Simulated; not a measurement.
# Atoms in CsH

CsH, cubic, space group Fm3̄m (No. 225), with a = 6.376 Å. This is the relaxed structure, by r²SCAN.

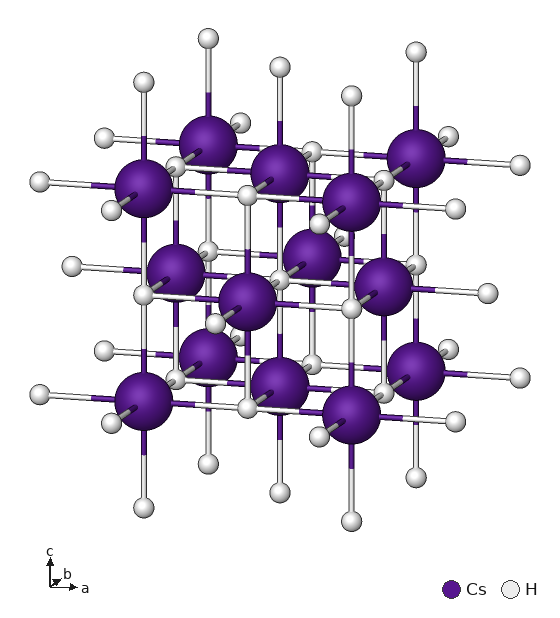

Atoms beyond the cell are drawn where they complete the neighbours of those inside.

**By how many H atoms is Cs surrounded, and in which shape?** Six H, at the corners of a regular octahedron, 3.19 Å away.

**And seen from H: to which atoms is it bound?** To six Cs.

**Which formula do these two numbers give?** Each Cs has 6 bonds to H and each H has 6 to Cs, so there is 6/6 = 1 H for each Cs: CsH.

Run time: 2 s on 4 threads of Arm Neoverse V1, shared host (cell relaxation, r2SCAN, CsH, 2 atoms, k-mesh 6×6×6, cutoff 500 eV).
